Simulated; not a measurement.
## Elastic-constant calculation, with input and output: AlNi (part 1 of 2)

System: AlNi (2 atoms in the cell).
Method: DFT PBEsol, scalar-relativistic, plane waves, PAW, no spin polarisation.

The structure derives from a Materials Project entry. It belongs to a series of runs on one base structure; here: response run with elbase. Figures and captions count atoms from 1; the log counts them from 0 in places.

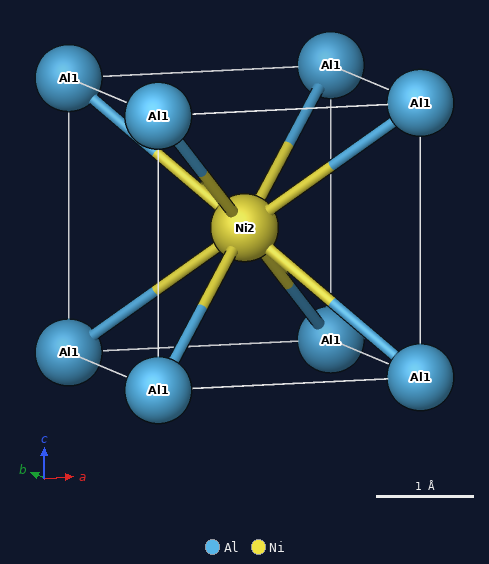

Fig. 1: The structure as given in the input (ball-and-stick view of the cell of the calculation, seen slightly off an axis; atoms are numbered from 1 in the order of the input). Near neighbours in the crystal (not all of them lie inside the picture): Al has 8 Ni at 2.48 Å; Ni has 8 Al at 2.48 Å.

Input file:
```yaml
crystal:
  lattice:
    - [2.0240845325, -2.0240834519, 0.0]
    - [2.0240845325, 2.0240834519, 0.0]
    - [0.0, 0.0, 2.8647504709]
  atoms:
    - { symbol: Al, position: [0.0, 0.0, 0.0] }
    - { symbol: Ni, position: [0.5, 0.5, 0.5] }
basis:
  ecutwfc: 420
kpoints:
  mp_grid: { grid: [16, 16, 14] }
hamiltonian:
  xc: pbesol
scf:
  occupations: { method: fermi_dirac, width: 0.15 }
output:
  forces: true
  stress: true
  eigenvalues: true
elastic:
  mode: relaxed_ion
  stencil: two_point
```

Launch command:
```bash
dft run input.yaml --threads 1 --pin off --max-ram 3072MiB --backend cpu --events-out ev --progress --plain --runs-dir out
```

The program's output:
```
Warning: crystal.lattice, of which some number shows no typed digit to judge by, misses the space group found at crystal.symmetry.tolerance 1.0e-5 by more than rounding, which is why this is a warning: the operation that it misses by the most changes a squared length by the fraction 1.07e-6, and from 1e-6 on that is taken for a strain and not for rounding. The run uses the lattice that is a stretch of the typed one, with no rotation, onto the one that keeps every operation to a double's rounding (on a very oblique basis the stretch itself rounds by more); the deck's lattice vector that moved farthest moved by 7.64e-7 Å. To run the lattice as typed, set crystal.symmetry.tolerance under 1.06e-6, the least fraction by which an operation that the lattice misses changes a squared length (the same key also sets how far an atom may lie from its image, so lowering it can lose operations that the atoms keep only within it), or set crystal.symmetry.detect: false (a key that needs symmetry detection or time reversal refuses this as the deck is read). crystal.lattice made exact, in Å and degrees: [[2.024083992200072, -2.024083992200072, 0.0], [2.024083992200072, 2.024083992200072, 0.0], [0.0, 0.0, 2.8647504709]]. Pasted over the deck's crystal.lattice, beside positions in fractional coordinates, it runs the same cell (given as lengths and angles, that cell in the form's own orientation, a rigid turn of the misfit's size from the one run here, for which a checkpoint.post_process_only pass over this run's state can be refused: where this run relaxes nothing, give such a pass this deck's own crystal.lattice, as typed; behind a relaxation, as crystal.lattice, the state's own cell, identity.cell in its checkpoint.json), and a matrix so pasted ends this notice, except on a very skew basis of the lattice, where the rounding of the pasted numbers themselves can read as a misfit: the cell is then moved again, and that move is told again. The lattice as run is in this notice's lattice.as_run_ang field (Run.prep()["deck_notices"] in Python, the deck_notice line of an events file, deck_notices of dft run --dry-run=json, or deck_notices in record.json in the deck's checkpoint.write directory).
band count auto-derived: 16 (N_el = 21.0; filled up to band 11; 15 by the electrons, moments and atoms)
Engine: dft, aarch64-unknown-linux-gnu
Pseudopotentials: kind: paw
Pseudopotential: Al, paw, valence charge 3, recommended cutoff 420 eV (normal), Al.paw
Pseudopotential: Ni, paw, valence charge 18, recommended cutoff 420 eV (normal), Ni.paw
Functional definition: PBEsol
  exchange = pbesol_x
  correlation = pbesol_c
Crystal: 2 atoms, lattice volume = 23.473 Å³
Basis set: ecut = 420 eV, 461 PW (Γ), exchange–correlation on 40×40×40 points (8 copies of the dense FFT grid, shifted against one another)
Bands: 16, of which v1, the nominal top of the filled ones, is band 11 counted from 1 (10 counted from 0)
Symmetry: 16 space group operations
Space group: P4/mmm (ITA 123), of the structure as read, at distance tolerance 2.9e-5 Å
k-points: 360 of 3584
Non-local potential: Al, projectors of the file, l = 0: 2, l = 1: 2, l = 2: 1
Non-local potential: Ni, projectors of the file, l = 0: 3, l = 1: 2, l = 2: 3, l = 3: 1
PAW form: soft (Blöchl's): semilocal exchange-correlation on the pseudo side does not see the compensation charge
PAW frozen core: Al, regenerated for the run's functional, and the local potential with it (the file was generated under x = pbe(κ = 0.804, μ = 0.2195149727645171), c = pbe(β = 0.06672455060314922))
PAW frozen core: Ni, regenerated for the run's functional, and the local potential with it (the file was generated under x = pbe(κ = 0.804, μ = 0.2195149727645171), c = pbe(β = 0.06672455060314922))
PAW one-centre angular grid: Al, 110 points (default); XC on 64 Gauss nodes
PAW one-centre angular grid: Ni, 590 points (default); XC on 64 Gauss nodes
Initial density: superposition of atomic densities (neutral atoms: chi_scale 0, normalization atom), corrected by the library's trained network
Initial wavefunctions: pseudopotential atomic-orbital guess
Functional: x = pbesol(κ = 0.804, μ = 0.12345679012345678), c = pbesol(β = 0.046)
SCF iter   1: F=—  HF=-6330.902294 eV  |F-HF|=—  |Δ(HF+E_count)|=         —  Δρ=2.07e-2  dr2=6.00e-2  ethr=1.77e-3  ⟨swp⟩=4.7  Hψ=25660  notcnv=0
preconditioner: auto → none  [metal: Δε(μ)=0.017 eV  Ē_g=10.893 eV  σ=0.150 eV  W_gap=0.03  n_scr=6 (ndim 8)  ℏωp=27.6 eV  f_vac=0.000  D(μ)=0.87/eV (n_scr^D=6)  sad-step TF]
SCF iter   2: F=—  HF=-6330.895433 eV  |F-HF|=—  |Δ(HF+E_count)|=   6.86e-3  Δρ=7.72e-3  dr2=9.59e-3  ethr=2.86e-4  ⟨swp⟩=1.7  Hψ=9019  notcnv=0
SCF iter   3: F=—  HF=-6330.894337 eV  |F-HF|=—  |Δ(HF+E_count)|=   1.10e-3  Δρ=1.21e-3  dr2=2.56e-4  ethr=4.56e-5  ⟨swp⟩=1.0  Hψ=5631  notcnv=0  defer=5
SCF iter   4: F=—  HF=-6330.894303 eV  |F-HF|=—  |Δ(HF+E_count)|=   3.34e-5  Δρ=8.15e-5  dr2=2.68e-7  ethr=1.22e-6  ⟨swp⟩=1.1  Hψ=5709  notcnv=0  defer=6
SCF iter   5: F=—  HF=-6330.894307 eV  |F-HF|=—  |Δ(HF+E_count)|=   3.86e-6  Δρ=1.13e-5  dr2=2.22e-8  ethr=1.28e-9  ⟨swp⟩=2.0  Hψ=9427  notcnv=0  defer=6
SCF iter   6: F=—  HF=-6330.894307 eV  |F-HF|=—  |Δ(HF+E_count)|=   1.04e-9  Δρ=5.28e-7  dr2=5.46e-11  ethr=1.06e-10  ⟨swp⟩=1.0  Hψ=5650  notcnv=0  defer=6
SCF iter   7: F=—  HF=-6330.894307 eV  |F-HF|=—  |Δ(HF+E_count)|=  7.28e-12  Δρ=1.67e-7  dr2=3.41e-12  ethr=2.60e-13 (applied; sched 1.00e-12)  ⟨swp⟩=2.1  Hψ=8346  notcnv=0  defer=82
SCF iter   8: F=-6330.894307 eV  HF=-6330.894307 eV  |F-HF|=9.09e-13  |Δ(HF+E_count)|=  9.09e-13  Δρ=2.32e-8  dr2=5.76e-14  ethr=1.00e-12  ⟨swp⟩=4.4  Hψ=22854  notcnv=0
SCF 1 converged in 8 iterations: F = -6330.894307 eV  dr2 = 5.76e-14
  greatest PAW one-centre occupation: 1.001 electrons in one spin orbital (limit 2), on the Ni atom at site 1 (counted from 0), in its partial waves of l = 1
Crystal: 2 atoms, lattice volume = 23.426 Å³
Symmetry: 8 space group operations
k-points: 584 of 3584
Initial density: handed on by an earlier stage of this run
Initial wavefunctions: those handed on with the density
iter 1 solved again at ethr=6.38e-8 eV; its pass at ethr=3.10e-3 eV (dr2=1.34e-5 eV) is discarded
SCF iter   1: F=—  HF=-6330.894211 eV  |F-HF|=—  |Δ(HF+E_count)|=         —  Δρ=3.20e-4  dr2=1.48e-5  ethr=6.38e-8  ⟨swp⟩=2.0  Hψ=52709  notcnv=0  defer=13
preconditioner: auto → none  [metal: Δε(μ)=0.010 eV  Ē_g=10.975 eV  σ=0.150 eV  W_gap=0.02  n_scr=6 (ndim 8)  ℏωp=27.7 eV  f_vac=0.000  D(μ)=0.83/eV (n_scr^D=6)]
SCF iter   2: F=—  HF=-6330.894208 eV  |F-HF|=—  |Δ(HF+E_count)|=   2.67e-6  Δρ=7.81e-5  dr2=8.18e-7  ethr=6.38e-8  ⟨swp⟩=1.2  Hψ=9743  notcnv=0  defer=13
SCF iter   3: F=—  HF=-6330.894215 eV  |F-HF|=—  |Δ(HF+E_count)|=   7.35e-6  Δρ=2.66e-5  dr2=8.78e-8  ethr=3.90e-9  ⟨swp⟩=2.3  Hψ=14603  notcnv=0  defer=13
SCF iter   4: F=—  HF=-6330.894215 eV  |F-HF|=—  |Δ(HF+E_count)|=   2.57e-8  Δρ=2.74e-6  dr2=7.77e-10  ethr=4.18e-10  ⟨swp⟩=2.3  Hψ=13090  notcnv=0  defer=13
SCF iter   5: F=—  HF=-6330.894215 eV  |F-HF|=—  |Δ(HF+E_count)|=  1.22e-10  Δρ=3.91e-7  dr2=2.00e-11  ethr=3.70e-12  ⟨swp⟩=1.2  Hψ=9881  notcnv=0  defer=13
SCF iter   6: F=—  HF=-6330.894215 eV  |F-HF|=—  |Δ(HF+E_count)|=    0.00e0  Δρ=5.12e-8  dr2=3.08e-13  ethr=9.52e-14 (applied; sched 1.00e-12)  ⟨swp⟩=1.5  Hψ=10083  notcnv=0  defer=159
SCF iter   7: F=-6330.894215 eV  HF=-6330.894215 eV  |F-HF|=9.09e-13  |Δ(HF+E_count)|=  9.09e-13  Δρ=3.59e-9  dr2=1.39e-15  ethr=1.00e-12  ⟨swp⟩=4.0  Hψ=29759  notcnv=0
SCF 2 converged in 7 iterations: F = -6330.894215 eV  dr2 = 1.39e-15
Crystal: 2 atoms, lattice volume = 23.520 Å³
iter 1 solved again at ethr=3.74e-11 eV; its pass at ethr=3.10e-3 eV (dr2=7.85e-9 eV) is discarded
SCF iter   1: F=—  HF=-6330.894221 eV  |F-HF|=—  |Δ(HF+E_count)|=         —  Δρ=6.71e-6  dr2=9.72e-9  ethr=3.74e-11  ⟨swp⟩=2.6  Hψ=53355  notcnv=0  defer=6
preconditioner: auto → none  [metal: Δε(μ)=0.008 eV  Ē_g=10.936 eV  σ=0.150 eV  W_gap=0.01  n_scr=6 (ndim 8)  ℏωp=27.6 eV  f_vac=0.000  D(μ)=0.83/eV (n_scr^D=6)]
SCF iter   2: F=—  HF=-6330.894216 eV  |F-HF|=—  |Δ(HF+E_count)|=   4.91e-6  Δρ=2.66e-6  dr2=1.30e-9  ethr=3.74e-11  ⟨swp⟩=2.0  Hψ=13070  notcnv=0  defer=6
SCF iter   3: F=—  HF=-6330.894216 eV  |F-HF|=—  |Δ(HF+E_count)|=  9.82e-11  Δρ=1.41e-6  dr2=3.86e-10  ethr=6.21e-12  ⟨swp⟩=1.0  Hψ=9135  notcnv=0  defer=6
SCF iter   4: F=—  HF=-6330.894216 eV  |F-HF|=—  |Δ(HF+E_count)|=  3.09e-11  Δρ=2.16e-7  dr2=1.56e-11  ethr=1.84e-12  ⟨swp⟩=1.7  Hψ=10096  notcnv=0  defer=6
SCF iter   5: F=—  HF=-6330.894216 eV  |F-HF|=—  |Δ(HF+E_count)|=  3.64e-12  Δρ=1.75e-7  dr2=7.40e-12  ethr=7.45e-14 (applied; sched 1.00e-12)  ⟨swp⟩=2.2  Hψ=13353  notcnv=0  defer=190
SCF iter   6: F=—  HF=-6330.894216 eV  |F-HF|=—  |Δ(HF+E_count)|=  9.09e-13  Δρ=4.55e-8  dr2=4.99e-13  ethr=3.53e-14 (applied; sched 1.00e-12)  ⟨swp⟩=1.0  Hψ=9135  notcnv=0  defer=204
SCF iter   7: F=-6330.894216 eV  HF=-6330.894216 eV  |F-HF|=1.82e-12  |Δ(HF+E_count)|=  9.09e-13  Δρ=7.31e-9  dr2=9.65e-15  ethr=1.00e-12  ⟨swp⟩=3.5  Hψ=24895  notcnv=0
SCF 3 converged in 7 iterations: F = -6330.894216 eV  dr2 = 9.65e-15
iter 1 solved again at ethr=6.47e-8 eV; its pass at ethr=3.10e-3 eV (dr2=1.36e-5 eV) is discarded
SCF iter   1: F=—  HF=-6330.894238 eV  |F-HF|=—  |Δ(HF+E_count)|=         —  Δρ=3.30e-4  dr2=1.33e-5  ethr=6.47e-8  ⟨swp⟩=2.1  Hψ=32483  notcnv=0  defer=8
preconditioner: auto → none  [metal: Δε(μ)=0.013 eV  Ē_g=10.971 eV  σ=0.150 eV  W_gap=0.02  n_scr=6 (ndim 8)  ℏωp=27.7 eV  f_vac=0.000  D(μ)=0.83/eV (n_scr^D=6)]
SCF iter   2: F=—  HF=-6330.894238 eV  |F-HF|=—  |Δ(HF+E_count)|=   5.02e-7  Δρ=8.89e-5  dr2=5.64e-7  ethr=6.35e-8  ⟨swp⟩=1.1  Hψ=5798  notcnv=0  defer=8
SCF iter   3: F=—  HF=-6330.894245 eV  |F-HF|=—  |Δ(HF+E_count)|=   7.24e-6  Δρ=3.10e-5  dr2=9.91e-8  ethr=2.69e-9  ⟨swp⟩=2.6  Hψ=9096  notcnv=0  defer=8
SCF iter   4: F=—  HF=-6330.894245 eV  |F-HF|=—  |Δ(HF+E_count)|=   2.75e-8  Δρ=3.28e-6  dr2=1.22e-9  ethr=4.72e-10  ⟨swp⟩=2.4  Hψ=8186  notcnv=0  defer=8
SCF iter   5: F=—  HF=-6330.894245 eV  |F-HF|=—  |Δ(HF+E_count)|=  9.82e-11  Δρ=3.76e-7  dr2=1.95e-11  ethr=5.82e-12  ⟨swp⟩=1.1  Hψ=5775  notcnv=0  defer=8
SCF iter   6: F=—  HF=-6330.894245 eV  |F-HF|=—  |Δ(HF+E_count)|=  2.73e-12  Δρ=4.41e-8  dr2=2.38e-13  ethr=9.27e-14 (applied; sched 1.00e-12)  ⟨swp⟩=1.8  Hψ=6781  notcnv=0  defer=104
SCF iter   7: F=-6330.894245 eV  HF=-6330.894245 eV  |F-HF|=9.09e-13  |Δ(HF+E_count)|=  9.09e-13  Δρ=3.38e-9  dr2=1.35e-15  ethr=1.00e-12  ⟨swp⟩=4.0  Hψ=17780  notcnv=0
SCF 4 converged in 7 iterations: F = -6330.894245 eV  dr2 = 1.35e-15
iter 1 solved again at ethr=7.01e-11 eV; its pass at ethr=3.10e-3 eV (dr2=1.47e-8 eV) is discarded
SCF iter   1: F=—  HF=-6330.894245 eV  |F-HF|=—  |Δ(HF+E_count)|=         —  Δρ=9.23e-6  dr2=1.68e-8  ethr=7.01e-11  ⟨swp⟩=2.2  Hψ=31871  notcnv=0  defer=6
preconditioner: auto → none  [metal: Δε(μ)=0.019 eV  Ē_g=10.940 eV  σ=0.150 eV  W_gap=0.03  n_scr=6 (ndim 8)  ℏωp=27.6 eV  f_vac=0.000  D(μ)=0.83/eV (n_scr^D=6)]
SCF iter   2: F=—  HF=-6330.894240 eV  |F-HF|=—  |Δ(HF+E_count)|=   4.94e-6  Δρ=2.29e-6  dr2=7.81e-10  ethr=7.01e-11  ⟨swp⟩=2.0  Hψ=8028  notcnv=0  defer=6
SCF iter   3: F=—  HF=-6330.894240 eV  |F-HF|=—  |Δ(HF+E_count)|=  4.27e-11  Δρ=1.08e-6  dr2=1.75e-10  ethr=3.72e-12  ⟨swp⟩=1.0  Hψ=5625  notcnv=0  defer=6
SCF iter   4: F=—  HF=-6330.894240 eV  |F-HF|=—  |Δ(HF+E_count)|=    0.00e0  Δρ=1.33e-7  dr2=2.53e-12  ethr=8.32e-13 (applied; sched 1.00e-12)  ⟨swp⟩=1.4  Hψ=5828  notcnv=0  defer=6
SCF iter   5: F=—  HF=-6330.894240 eV  |F-HF|=—  |Δ(HF+E_count)|=  4.55e-12  Δρ=6.71e-8  dr2=1.05e-12  ethr=1.20e-14 (applied; sched 1.00e-12)  ⟨swp⟩=2.0  Hψ=9298  notcnv=0  defer=134
SCF iter   6: F=-6330.894240 eV  HF=-6330.894240 eV  |F-HF|=0.00e0  |Δ(HF+E_count)|=  1.82e-12  Δρ=1.62e-8  dr2=6.19e-14  ethr=1.00e-12  ⟨swp⟩=2.9  Hψ=18128  notcnv=0
SCF 5 converged in 6 iterations: F = -6330.894240 eV  dr2 = 6.19e-14
Symmetry: 4 space group operations
k-points: 962 of 3584
iter 1 solved again at ethr=8.38e-9 eV; its pass at ethr=3.10e-3 eV (dr2=1.76e-6 eV) is discarded
```

Cost: the PBEsol elastic-constant run behind this (2 atoms in its input) took 82 s of wall time on one thread of Arm Neoverse V2, with a peak memory of 0.61 GiB. The host was shared, and the program was a development build.
